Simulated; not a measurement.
# SiCCl+ (quintet): inputs that go wrong

3 inputs are run for SiCCl+ (quintet) as typed; the log has to tell whether the result can be used and what must change.

Computed with an electronic-structure code, Gaussian basis. Level: the settings change from run to run.

20 further runs of the same task are left out: 4 that didn't finish, 16 set aside as unsound or not needed.

### Step 1. The geometry

The geometry is a PBE0/def2-TZVP stationary point (not a proven minimum) of the parent state, kept for this charge and spin.

3 atoms, charge 1, spin multiplicity 5.

Atoms are counted from 1 here; the program's logs count them from 0.

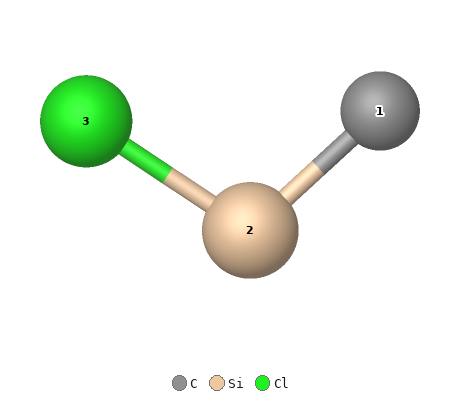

The geometry (carbon grey, silicon light orange, chlorine green); atoms are numbered from 1 in the order of the file.

### Step 2. Try 1

File in.yaml:

```yaml
crystal:
  periodic: [false, false, false]
  atoms:
    - {symbol: C, position_ang: [0.000000, -0.896812, 1.818922]}
    - {symbol: Si, position_ang: [0.000000, 0.607235, 0.728623]}
    - {symbol: Cl, position_ang: [0.000000, -0.177225, -1.193419]}
basis:
  gaussian: {orbitals: def2-mTZVP, fitting: {mean_field: def2-universal-jkfit}}
total_charge: 1
magnetization: {spin_polarized: false, initial_magnetization: 4}
correlation: {method: fic_mrcisd_q, electrons: outside_noble_gas, active_space: {window: {electrons: 6, orbitals: 6}, states: [{multiplicity: 6, weights: [1, 1, 1, 1, 1, 1, 1, 1, 1, 1, 1, 1, 1, 1, 1, 1, 1, 1, 1, 1, 1, 1, 1, 1, 1, 1, 1, 1, 1, 1]}]}}
accuracy: high
```

Launch:

```
$ dft run in.yaml --threads 1 --pin off --events-out ev --progress --plain --max-ram 2393MiB
```

Standard output:

```text
Functional definition: HF
  name "HF"
  cite "Fock, Z. Phys. 61, 126 (1930) doi:10.1007/BF01340294"
  parent pbe
  exchange = exact_x
  correlation = 0
331 factors; integrals over basis functions are off by at most 1.5e-1 eV
mean field evaluation 1: about -21381.4091 eV, gradient 2.0e1 eV
mean field evaluation 2: about -21383.0325 eV, gradient 1.4e1 eV
mean field evaluation 4: about -21384.1896 eV, gradient 1.6e0 eV
mean field evaluation 8: about -21384.2611 eV, gradient 1.6e-3 eV
mean field evaluation 16: about -21384.2611 eV, gradient 4.1e-3 eV
mean field evaluation 32: about -21384.2176 eV, gradient 1.3e0 eV
mean field -21384.26106530 eV, -785.8570993769 hartree, gradient 5.8e-8 eV, S^2 6.000000; 5 other end points of the search recorded, 0 dependent functions left out
reference -21384.26106530 eV, -785.8570993769 hartree; 20, 16 occupied and 43, 47 virtual orbitals, 331 factors
Error: 6 electrons in 6 orbitals have no state of multiplicity 6
```

Run time: 0.9 s. Hardware: 1 thread of Intel Xeon 6975P-C, shared host.

What is wrong: The run stopped with an error. The list of states asked for (weights, spin or count) can't be met. To mend it, mend what the message names.

### Step 3. Try 2

File in.yaml:

```yaml
crystal:
  periodic: [false, false, false]
  atoms:
    - {symbol: C, position_ang: [0.000000, -0.896812, 1.818922]}
    - {symbol: Si, position_ang: [0.000000, 0.607235, 0.728623]}
    - {symbol: Cl, position_ang: [0.000000, -0.177225, -1.193419]}
basis:
  gaussian: {orbitals: STO-3G}
total_charge: 1
magnetization: {spin_polarized: true, initial_magnetization: 5}
hamiltonian: {xc: {name: PBE}}
correlation: {method: ccsd_t, electrons: outside_noble_gas}
scf: {lower_state_search: light}
```

The command is unchanged.

Standard output:

```text
Error: a molecule whose nuclei and cores have a total charge of 37 cannot have a net charge of 1 together with 5 unpaired electrons
```

It took 0.03 s on 1 thread of Intel Xeon 6975P-C, shared host.

What is wrong: The run was refused. The number of unpaired electrons doesn't fit the electron count. Fix: make charge and initial_magnetization agree.

### Step 4. Try 3

File in.yaml:

```yaml
crystal:
  periodic: [false, false, false]
  atoms:
    - {symbol: C, position_ang: [0.000000, -0.896812, 1.818922]}
    - {symbol: Si, position_ang: [0.000000, 0.607235, 0.728623]}
    - {symbol: Cl, position_ang: [0.000000, -0.177225, -1.193419]}
basis:
  gaussian: {orbitals: 6-31G}
total_charge: 1
magnetization: {spin_polarized: false, initial_magnetization: 4}
correlation: {method: sc_nevpt2, electrons: outside_noble_gas, active_space: {window: {electrons: 6, orbitals: 6}, states: [{multiplicity: 5, weights: [1, 1]}], root: 5}}
```

Launched as before.

Standard output:

```text
Error: the active space averages no state 5, counted from zero
```

Wall time 0.03 s (1 thread of Intel Xeon 6975P-C, shared host).

**Diagnosis.** The run was refused. The root asked for lies beyond the states averaged. Fix: average more states or name a lower root.

### Step 5. Summary

```tsv
try	level	ended	cause	time
1	MRCISD+Q(6,6)/def2-mTZVP	stopped by an error	the list of states asked for (weights, spin or count) can't be met	0.9 s
2	CCSD(T)/STO-3G	refused	the number of unpaired electrons doesn't fit the electron count	0.03 s
3	NEVPT2(6,6)/6-31G	refused	the root asked for lies beyond the states averaged	0.03 s
```

1 stopped by an error, 2 refused.
